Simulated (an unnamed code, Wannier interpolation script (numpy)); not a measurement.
# ZrCu: Hall response under strain

Aim: follow the Hall conductivities of ZrCu as the cell is strained.

Method: LDA, plane waves, spinors with spin–orbit coupling; Wannier interpolation on the unnamed code's states.

## (1) Set-up

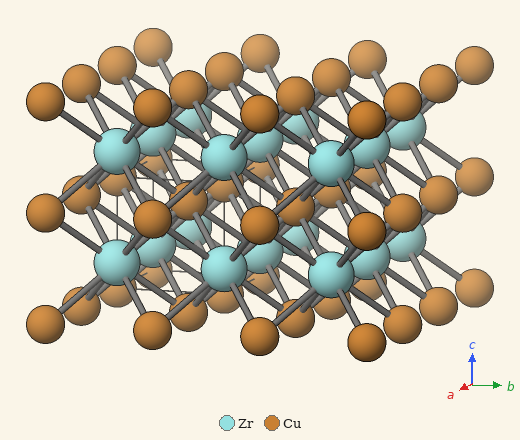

The cell as given, slightly off an axis (zirconium light teal, copper orange). 3×3×2 cells are drawn. Some periodic images of atoms are drawn too.

Structure file:

```cif
data_structure
_symmetry_space_group_name_H-M 'P 1'
_symmetry_Int_Tables_number 1
_cell_length_a 3.2527
_cell_length_b 3.2527
_cell_length_c 3.2527
_cell_angle_alpha 90.000
_cell_angle_beta 90.000
_cell_angle_gamma 90.000
_cell_volume 34.41
loop_
_atom_site_label
_atom_site_type_symbol
_atom_site_fract_x
_atom_site_fract_y
_atom_site_fract_z
_atom_site_occupancy
Zr1 Zr 0.50000 0.50000 0.50000 1
Cu2 Cu 0.00000 0.00000 0.00000 1
```

The cell is taken from the Materials Project. The cell comes from a database of computed structures and need not be a phase that has been made.

## (2) The state with spin–orbit coupling, the unnamed code

Without spin–orbit coupling the spin Hall conductivity of a non-magnetic crystal vanishes, so the run uses two-component states. It also sets the energy scale for the windows of the Wannier step. A path through the zone is solved too, as a test for the model.

Input file input.yaml:

```yaml
crystal:
  lattice:
    - [3.25266425, 0.0, 0.0]
    - [0.0, 3.25266425, 0.0]
    - [0.0, 0.0, 3.25266425]
  atoms:
    - { symbol: Zr, position: [0.5, 0.5, 0.5] }
    - { symbol: Cu, position: [0.0, 0.0, 0.0] }
kpoints:
  mp_grid: { grid: [7, 7, 7] }
  band_path:
    path:
      - [0.0, 0.0, 0.0]
      - [0.0, 0.5, 0.0]
      - [0.5, 0.5, 0.0]
      - [0.0, 0.0, 0.0]
      - [0.5, 0.5, 0.5]
      - [0.0, 0.5, 0.0]
    npoints: 15
scf:
  occupations: { method: fermi_dirac, width: 0.05 }
  n_extra_bands: 23
  max_iter: 120
hamiltonian:
  xc: lda
magnetization:
  noncollinear: true
  spin_orbit: true
output:
  write_bands: true
  eigenvalues: true
checkpoint:
  write: ck
```

Started as:

```console
dft run input.yaml --threads 4 --pin off --max-ram 9216MiB --backend cpu --events-out ev --progress --plain --runs-dir out
```

Numbers of over 12 decimals in the logs are rounded to 6 here.

The log of the run:

```text
scf.n_extra_bands = 23 over 31 filled bands (N_el = 31.0): the run solves 54 bands
Engine: dft, x86_64-unknown-linux-gnu
Pseudopotentials: kind: paw_fr
Pseudopotential: Zr, paw_fr, valence charge 12, recommended cutoff 420 eV (normal), Zr.paw#standard-fr
Pseudopotential: Cu, paw_fr, valence charge 19, recommended cutoff 420 eV (normal), Cu.paw#standard-fr
Functional definition: SPW92
[...]
k-point 0: bands = [... 27 lower, 11.9943, 14.8683, 14.8683, 14.8683, 14.8683, 18.8844, 18.8844, 18.8844, ... 19 higher]
  k-point 1: bands = [... 27 lower, 11.9975, 14.7876, 14.7876, 14.9278, 14.9278, 17.9559, 17.9559, 18.0467, ... 19 higher]
  k-point 2: bands = [... 27 lower, 12.0233, 14.5584, 14.5584, 14.5763, 14.5763, 16.7387, 16.7387, 16.8226, ... 19 higher]
  k-point 19: bands = [... 27 lower, 12.3656, 12.9923, 12.9923, 13.0222, 13.0222, 18.1821, 18.1821, 19.3520, ... 19 higher]
[key lines of the parts left out:]
SCF converged after 12 iterations
Magnetization: |M| = 0.0000 μB,  M = (+0.0000, +0.0000, +0.0000) μB
Free energy (F): -10634.543195 eV
Fermi energy:    14.947423 eV
```

Run time: 4.7 s. Hardware: 4 threads of Intel Xeon Platinum 8488C (Sapphire Rapids), shared host; peak memory 0.58 GiB; 17 s of CPU time.

This step gave:

```yaml
fermi_energy: 14.95 eV
```

The run, held to time reversal, converged; its Fermi energy lies at 14.95 eV on this program's zero.

## (3) Wannier functions

Hall sums need up to millions of k-points, far too many to solve directly. Wannier functions carry the Hamiltonian from a coarse mesh to any point. States in the frozen window are kept exactly on the mesh, and the wide outer window gives the s and p orbitals states to project on.

Trial orbitals: Zr 5s, Zr 5p, Zr 4d, Cu 4s, Cu 4p and Cu 3d (36 spinor functions). The windows are counted from the Fermi energy of the run before: outer to 37.3 eV above it, frozen to 3.0 eV.

input.yaml, the sections that differ from step 2:

```yaml
kpoints:
  mp_grid: { grid: [7, 7, 7] }
checkpoint:
  read: ck
output:
  wannier:
    kmesh: [4, 4, 4]
    projections:
      - { species: Zr, l: s, shell: 5 }
      - { species: Zr, l: p, shell: 5 }
      - { species: Zr, l: d, shell: 4 }
      - { species: Cu, l: s, shell: 4 }
      - { species: Cu, l: p, shell: 4 }
      - { species: Cu, l: d, shell: 3 }
    seedname: w
    disentanglement: { window: [7.57, 52.28], frozen_window: [7.57, 17.95] }
# crystal, scf, hamiltonian, magnetization: as in step 2
```

The log of the run:

```text
Zr: the file doesn't list 5p, so it is added from the neutral free atom; the dataset's partial waves leave at most 3.6e-4 of an orbital's norm unspanned inside its sphere
Cu: the file doesn't list 4p, so it is added from the neutral free atom; the dataset's partial waves leave at most 7.2e-4 of an orbital's norm unspanned inside its sphere
[...]
Crystal: 2 atoms, lattice volume = 34.413 Å³
[...]
k-point 0: bands = [... 27 lower, 11.9944, 14.8683, 14.8683, 14.8683, 14.8683, 18.8844, 18.8844, 18.8844, ... 19 higher]
  k-point 1: bands = [... 27 lower, 11.9976, 14.7876, 14.7876, 14.9278, 14.9278, 17.9559, 17.9559, 18.0467, ... 19 higher]
  k-point 2: bands = [... 27 lower, 12.0234, 14.5584, 14.5584, 14.5763, 14.5763, 16.7387, 16.7387, 16.8226, ... 19 higher]
  k-point 19: bands = [... 27 lower, 12.3656, 12.9924, 12.9924, 13.0223, 13.0223, 18.1822, 18.1822, 19.3520, ... 19 higher]
[key lines of the parts left out:]
SCF converged after 3 iterations
Magnetization: |M| = 0.0000 μB,  M = (+0.0000, +0.0000, +0.0000) μB
Free energy (F): -10634.543195 eV
Fermi energy:    14.947428 eV
```

It took 9.5 s on 4 threads; peak memory 0.78 GiB.

The run warns that some states missed the solver's threshold; the test on the path below shows whether that reached the model.

The run wrote the overlaps, projections and energies for the next step.

## (4) Berry-phase sums

Now the model is summed over the zone. Several meshes show the convergence; the finer ones use the symmetry of the state to skip equivalent points.

A script picks the subspace from the projections, lowers the spread by a short descent, and takes spin and orbital operators from the orthonormalised projections. Pairs of states closer than 0.02 eV are damped in the spin and orbital sums (the key broadening serves the optics alone). Meshes are rounded to multiples of the Wannier mesh, and the results are averaged over the point group, which imposes its zeros and equalities. The tops of the windows are set anew from the energies on the Wannier mesh. The key l_leaves_out drops the listed p shells from the orbital operator. 

Input file berry.in:

```
seed = w
model = projections
fermi_energy = 14.94742
temperature = 300
threads = 4
electrons = 15
meshes = 24 24 24  52 52 52  76 76 76
reduce_mesh = true
outer_window = 7.57 51.10
frozen_window = 7.57 17.95
subspace_iterations = 15
spread_steps = 150
start = atomic
l_leaves_out = 2 5  # p shells of the metals
broadening = 0.1
bands_file = bands.tsv
path = 0 0 0  0 0.5 0  0.5 0.5 0  0 0 0  0.5 0.5 0.5  0 0.5 0
check_window = 1.5
```

Started as:

```console
python berry.py berry.in
```

The log of the run:

```text
Wannier interpolation of Berry-phase quantities

 bands 86, functions 36, k-points 64 (4 4 4), neighbours 6
 states in the outer window: 62 to 68; frozen: 16 to 22
 subspace: Omega_I = 28.7789 A^2 after 15 iterations; least singular value of the projections 6.32e-02; spread descent 40 steps; share on the trial orbitals 0.9893
 total spread 46.1098 A^2
   n      centre (A)                     spread (A^2)
   1    1.6263    1.6263    1.6263     1.7299
   2    1.6263    1.6263    1.6263     1.7299
   3    1.6263    1.6263    1.6263     2.2504
   4    1.6263    1.6263    1.6263     2.2504
   5    1.6263    1.6263    1.6263     2.2507
   6    1.6263    1.6263    1.6263     2.2507
[...]
sums are averaged over 96 operations of the point group (48 with time reversal)
 Fermi level of the model for 15 electrons at 300 K: 14.9881 eV (+41 meV from the typed one)

 bands on the path within 1.5 eV of the Fermi level: miss against the run's own, r.m.s. 30.4 meV, largest 113 meV (668 levels)
 model ready after 8 s

 anomalous Hall conductivity at the Fermi level (S/cm)
   mesh            T = 0: yz          zx          xy    |  T: yz          zx          xy       seconds   points summed
   24   24   24          0.0         0.0         0.0  |         0.0         0.0         0.0       9.1     13824
   52   52   52          0.0         0.0         0.0  |         0.0         0.0         0.0       3.8      5376
   76   76   76          0.0         0.0         0.0  |         0.0         0.0         0.0       9.3     14080
 mesh 24 24 24: spin Hall z:xy x:yz y:zx     147.6     147.6     147.6; orbital    3784.6    3784.6    3784.6; Nernst   0.000   0.000   0.000
 mesh 52 52 52: spin Hall z:xy x:yz y:zx     152.7     152.7     152.7; orbital    3788.3    3788.3    3788.3; Nernst   0.000   0.000   0.000
 mesh 76 76 76: spin Hall z:xy x:yz y:zx     149.5     149.5     149.5; orbital    3790.1    3790.1    3790.1; Nernst   0.000   0.000   0.000
 largest part removed by the averaging on the shifted mesh 24 24 24 (noise of model and mesh): ahc 0, shc 4, ohc 23

 at the Fermi level, T = 300 K: states below 15.000, density of states 3.033 /eV a cell
[...]
plasma energies xx yy zz (eV):    5.172    5.172    5.172
[...]
spin Hall conductivity ((hbar/e) S/cm); rows current, columns field
   x         0.0        0.0        0.0
             0.0        0.0      149.5
             0.0     -149.5        0.0
   y         0.0        0.0     -149.5
             0.0        0.0        0.0
           149.5        0.0        0.0
   z         0.0      149.5        0.0
          -149.5        0.0        0.0
             0.0        0.0        0.0
 orbital (atom-centred) Hall conductivity ((hbar/e) S/cm); rows current, columns field
   x         0.0        0.0        0.0
             0.0        0.0     3790.1
             0.0    -3790.1        0.0
   y         0.0        0.0    -3790.1
             0.0        0.0        0.0
          3790.1        0.0        0.0
   z         0.0     3790.1        0.0
         -3790.1        0.0        0.0
             0.0        0.0        0.0
[...]
done after 30 s
```

Elapsed: 30 s, on 4 threads; peak memory 0.33 GiB.

Counting electrons on the dense mesh moves the Fermi energy by +41 meV from the typed one; the mesh and smearing of the self-consistent run and the miss of the model all enter. All sums of the script use the moved value.

The model follows the run's bands within 1.5 eV of the Fermi energy to 30 meV r.m.s. and 113 meV at worst, inside the 50 and 400 meV that were set as limits.

On the meshes from coarse to fine the spin Hall component z:xy at 300 K reads 148, 153 and 150 (hbar/e) S/cm. The last step changes it by about 2 %, so at the Fermi energy the sum has settled for this model.

T = 300 K, mesh [76, 76, 76]. Spin Hall conductivity, z:xy = x:yz = y:zx against shift of the Fermi energy, zero at the neutral filling:

| shift of the Fermi energy (eV) | spin Hall conductivity, z:xy = x:yz = y:zx ((hbar/e) S/cm) |
| --- | --- |
| -1.50 | 173 |
| -1.25 | 178 |
| -1.00 | 185 |
| -0.75 | 197 |
| -0.50 | 192 |
| -0.25 | 164 |
| 0.00 | 150 |
| 0.25 | -39.7 |
| 0.50 | -202 |
| 0.75 | -203 |
| 1.00 | -146 |
| 1.25 | -284 |
| 1.50 | -675 |

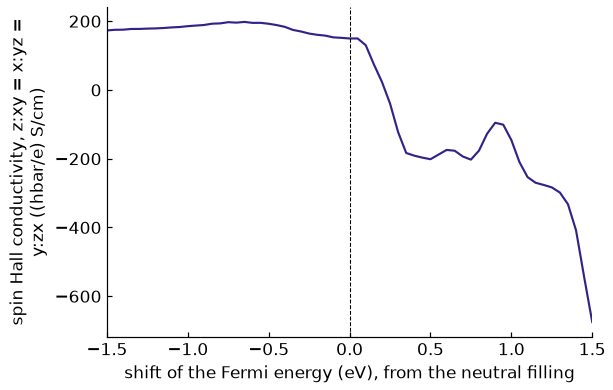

Spin Hall conductivity, z:xy = x:yz = y:zx, plotted against shift of the Fermi energy.

## (5) The state with spin–orbit coupling, the unnamed code

The cell is changed (volume strain +0.060, counted from the unstrained cell), and the chain is run anew.

The cell differs from the one that the last finished run ended in (a 3.253 → 3.316 Å, b 3.253 → 3.316 Å, c 3.253 → 3.316 Å).

input.yaml, the sections that differ from step 3:

```yaml
crystal:
  lattice:
    - [3.31645818, 0.0, 0.0]
    - [0.0, 3.31645818, 0.0]
    - [0.0, 0.0, 3.31645818]
  atoms:
    - { symbol: Zr, position: [0.5, 0.5, 0.5] }
    - { symbol: Cu, position: [0.0, 0.0, 0.0] }
kpoints:
  mp_grid: { grid: [6, 6, 6] }
  band_path:
    path:
      - [0.0, 0.0, 0.0]
      - [0.0, 0.5, 0.0]
      - [0.5, 0.5, 0.0]
      - [0.0, 0.0, 0.0]
      - [0.5, 0.5, 0.5]
      - [0.0, 0.5, 0.0]
    npoints: 15
output:
  write_bands: true
  eigenvalues: true
checkpoint:
  write: ck
# scf, hamiltonian, magnetization: as in step 3
```

Started as:

```console
dft run input.yaml --threads 4 --pin off --max-ram 9216MiB --backend cpu --events-out ev --progress --plain --runs-dir out
```

The log of the run:

```text
[...]
Crystal: 2 atoms, lattice volume = 36.477 Å³
Basis set: ecut = 420 eV, 739 PW (Γ)
Bands: 54, of which v1, the nominal top of the filled ones, is band 31 counted from 1 (30 counted from 0)
Symmetry: 48 space group operations + 48 with time reversal
[...]
k-points: 20 of 216
Projection manifold: j_resolved (fully-relativistic pseudo-atomic orbitals)
[...]
k-point 0: bands = [... 27 lower, 11.1095, 13.8319, 13.8319, 13.8319, 13.8319, 17.5688, 17.5688, 17.5688, ... 19 higher]
  k-point 1: bands = [... 27 lower, 11.1135, 13.7387, 13.7387, 13.8751, 13.8751, 16.5322, 16.5322, 16.6190, ... 19 higher]
  k-point 2: bands = [... 27 lower, 11.1455, 13.1352, 13.1352, 13.5135, 13.5135, 15.3365, 15.3365, 15.4131, ... 19 higher]
  k-point 19: bands = [... 27 lower, 11.7082, 11.7259, 11.7259, 11.7259, 11.7259, 16.2369, 16.2369, 18.8783, ... 19 higher]
[key lines of the parts left out:]
SCF converged after 12 iterations
Magnetization: |M| = 0.0000 μB,  M = (+0.0000, +0.0000, +0.0000) μB
Free energy (F): -10634.432575 eV
Fermi energy:    13.904524 eV
```

Wall time 4.6 s (4 threads); peak memory 0.59 GiB.

This step gave:

| Item | Value |
| --- | --- |
| Fermi energy | 13.90 eV |

The run, held to time reversal, converged; its Fermi energy lies at 13.90 eV on this program's zero.

## (6) Wannier functions

The Wannier step is made anew for this run.

Trial orbitals: Zr 5s, Zr 5p, Zr 4d, Cu 4s, Cu 4p and Cu 3d (36 spinor functions). The windows are counted from the Fermi energy of the run before: outer to 35.9 eV above it, frozen to 3.0 eV.

input.yaml, the sections that differ from step 5:

```yaml
kpoints:
  mp_grid: { grid: [6, 6, 6] }
checkpoint:
  read: ck
output:
  wannier:
    kmesh: [4, 4, 4]
    projections:
      - { species: Zr, l: s, shell: 5 }
      - { species: Zr, l: p, shell: 5 }
      - { species: Zr, l: d, shell: 4 }
      - { species: Cu, l: s, shell: 4 }
      - { species: Cu, l: p, shell: 4 }
      - { species: Cu, l: d, shell: 3 }
    seedname: w
    disentanglement: { window: [6.78, 49.81], frozen_window: [6.78, 16.9] }
# crystal, scf, hamiltonian, magnetization: as in step 5
```

The log of the run:

```text
[...]
Crystal: 2 atoms, lattice volume = 36.477 Å³
Basis set: ecut = 420 eV, 739 PW (Γ)
Bands: 54, of which v1, the nominal top of the filled ones, is band 31 counted from 1 (30 counted from 0)
Symmetry: 48 space group operations + 48 with time reversal
[...]
k-points: 20 of 216
Projection manifold: j_resolved (fully-relativistic pseudo-atomic orbitals)
[...]
k-point 0: bands = [... 27 lower, 11.1095, 13.8319, 13.8319, 13.8319, 13.8319, 17.5688, 17.5688, 17.5688, ... 19 higher]
  k-point 1: bands = [... 27 lower, 11.1135, 13.7387, 13.7387, 13.8751, 13.8751, 16.5322, 16.5322, 16.6190, ... 19 higher]
  k-point 2: bands = [... 27 lower, 11.1455, 13.1352, 13.1352, 13.5135, 13.5135, 15.3364, 15.3364, 15.4131, ... 19 higher]
  k-point 19: bands = [... 27 lower, 11.7082, 11.7259, 11.7259, 11.7259, 11.7259, 16.2369, 16.2369, 18.8783, ... 19 higher]
[key lines of the parts left out:]
SCF converged after 3 iterations
Magnetization: |M| = 0.0000 μB,  M = (+0.0000, +0.0000, +0.0000) μB
Free energy (F): -10634.432575 eV
Fermi energy:    13.904510 eV
```

It took 9.7 s on 4 threads; peak memory 0.79 GiB.

The run warns that some states missed the solver's threshold; the test on the path below shows whether that reached the model.

The run wrote the overlaps, projections and energies for the next step.

## (7) Interpolation on dense meshes

The script again builds its own model from the overlaps and sums it.

berry.in, as its differences from that of step 4:

```diff
@@ -2,3 +2,3 @@
 model = projections
-fermi_energy = 14.94742
+fermi_energy = 13.90452
 temperature = 300
@@ -8,4 +8,4 @@
 reduce_mesh = true
-outer_window = 7.57 51.10
-frozen_window = 7.57 17.95
+outer_window = 6.78 48.43
+frozen_window = 6.78 16.90
 subspace_iterations = 15
```

Started as:

```console
python berry.py berry.in
```

The log of the run:

```text
Wannier interpolation of Berry-phase quantities

 bands 86, functions 36, k-points 64 (4 4 4), neighbours 6
 states in the outer window: 60 to 66; frozen: 16 to 22
 subspace: Omega_I = 29.3516 A^2 after 15 iterations; least singular value of the projections 6.95e-02; spread descent 30 steps; share on the trial orbitals 0.9897
 total spread 47.1922 A^2
   n      centre (A)                     spread (A^2)
   1    1.6582    1.6582    1.6582     1.7651
   2    1.6582    1.6582    1.6582     1.7651
   3    1.6582    1.6582    1.6582     2.3131
   4    1.6582    1.6582    1.6582     2.3131
   5    1.6582    1.6582    1.6582     2.3134
   6    1.6582    1.6582    1.6582     2.3134
[...]
sums are averaged over 96 operations of the point group (48 with time reversal)
 Fermi level of the model for 15 electrons at 300 K: 13.9510 eV (+46 meV from the typed one)

 bands on the path within 1.5 eV of the Fermi level: miss against the run's own, r.m.s. 29.2 meV, largest 107 meV (694 levels)
 model ready after 7 s

 anomalous Hall conductivity at the Fermi level (S/cm)
   mesh            T = 0: yz          zx          xy    |  T: yz          zx          xy       seconds   points summed
   24   24   24          0.0         0.0         0.0  |         0.0         0.0         0.0       9.2     13824
   52   52   52          0.0         0.0         0.0  |         0.0         0.0         0.0       3.8      5376
   76   76   76          0.0         0.0         0.0  |         0.0         0.0         0.0      10.1     14080
 mesh 24 24 24: spin Hall z:xy x:yz y:zx     123.3     123.3     123.3; orbital    3682.3    3682.3    3682.3; Nernst   0.000   0.000   0.000
 mesh 52 52 52: spin Hall z:xy x:yz y:zx     123.9     123.9     123.9; orbital    3692.2    3692.2    3692.2; Nernst   0.000   0.000   0.000
 mesh 76 76 76: spin Hall z:xy x:yz y:zx     121.2     121.2     121.2; orbital    3689.7    3689.7    3689.7; Nernst   0.000   0.000   0.000
 largest part removed by the averaging on the shifted mesh 24 24 24 (noise of model and mesh): ahc 0, shc 3, ohc 21

 at the Fermi level, T = 300 K: states below 15.000, density of states 3.213 /eV a cell
[...]
plasma energies xx yy zz (eV):    4.846    4.846    4.846
[...]
spin Hall conductivity ((hbar/e) S/cm); rows current, columns field
   x         0.0        0.0        0.0
             0.0        0.0      121.2
             0.0     -121.2        0.0
   y         0.0        0.0     -121.2
             0.0        0.0        0.0
           121.2        0.0        0.0
   z         0.0      121.2        0.0
          -121.2        0.0        0.0
             0.0        0.0        0.0
 orbital (atom-centred) Hall conductivity ((hbar/e) S/cm); rows current, columns field
   x         0.0        0.0        0.0
             0.0        0.0     3689.7
             0.0    -3689.7        0.0
   y         0.0        0.0    -3689.7
             0.0        0.0        0.0
          3689.7        0.0        0.0
   z         0.0     3689.7        0.0
         -3689.7        0.0        0.0
             0.0        0.0        0.0
[...]
done after 30 s
```

Run time: 30 s. Hardware: 4 threads; peak memory 0.33 GiB.

Counting electrons on the dense mesh moves the Fermi energy by +46 meV from the typed one; the mesh and smearing of the self-consistent run and the miss of the model all enter. All sums of the script use the moved value.

The model follows the run's bands within 1.5 eV of the Fermi energy to 29 meV r.m.s. and 107 meV at worst, inside the 50 and 400 meV that were set as limits.

On the meshes from coarse to fine the spin Hall component z:xy at 300 K reads 123, 124 and 121 (hbar/e) S/cm. The last step changes it by about 2 %, so at the Fermi energy the sum has settled for this model.

[end of part 1 of 2]

[Logs and program files are shortened in this print: banners, set-up blocks, solver, clock and traceback lines can be left out without a mark of their own.]

[Logs are printed without paths, hosts, clocks, repeated set-up lines and the standing remarks that a program may print on its own settings, such as how far it seeks lower states.]

[Hosts, paths, dates, database ids (printed as entryN), source tags and the programs' standing remarks are cut or masked in the printed files.]

[Where a cell is said to come from a database of computed structures, the database is the Materials Project.]

[Lattice constants of own cells that a recipe calls measured were typed without a cited source.]
